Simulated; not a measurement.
# Neighbours in HfS, shell by shell

HfS, hexagonal, space group P6̄m2 (No. 187), a = 3.398 Å and c = 3.452 Å. The picture shows the structure after relaxing cell and atoms with PBE.

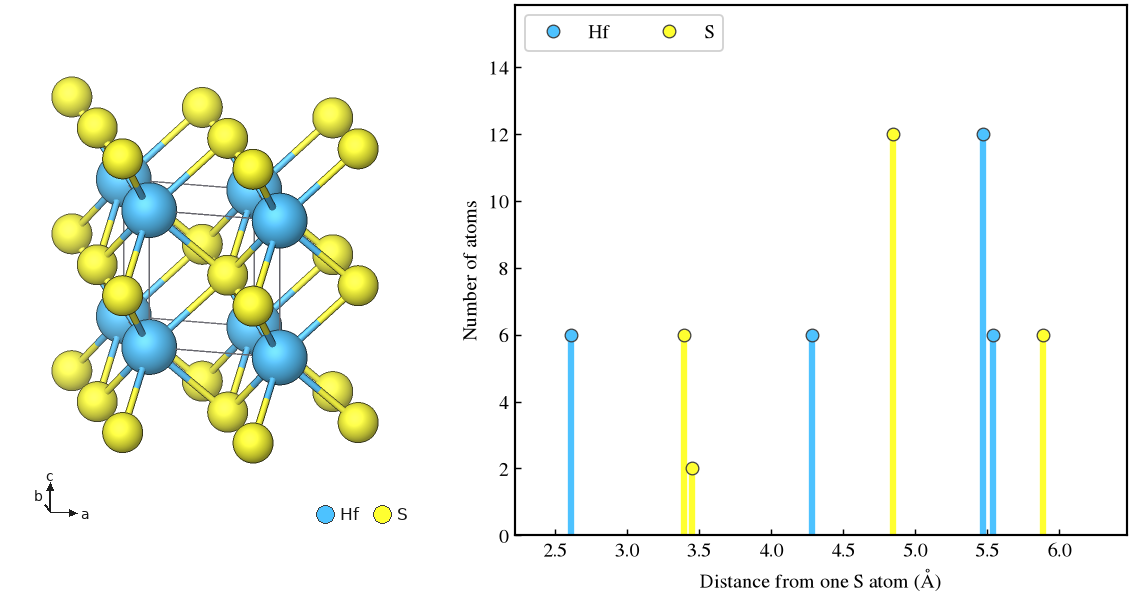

Counting outward from one S, the atoms come in shells: 6 Hf at 2.61 Å, 6 S at 3.40 Å, 2 S at 3.45 Å and 6 Hf at 4.29 Å. These are the distances at which a pair distribution function of the crystal peaks. The nearest other S atoms lie 3.40 Å away, 1.30 times as far as the first shell.

| distance (Å) | element | atoms |
| --- | --- | --- |
| 2.613 | Hf | 6 |
| 3.398 | S | 6 |
| 3.452 | S | 2 |
| 4.286 | Hf | 6 |
| 4.844 | S | 12 |
| 5.470 | Hf | 12 |
| 5.538 | Hf | 6 |
| 5.885 | S | 6 |

The run says nothing on whether this crystal structure is the stable one.

Measured cost: 35 s on 1 thread of Arm Neoverse V1, shared host (cell relaxation, PBE, HfS, 2 atoms, k-mesh 13×13×11, cutoff 420 eV).
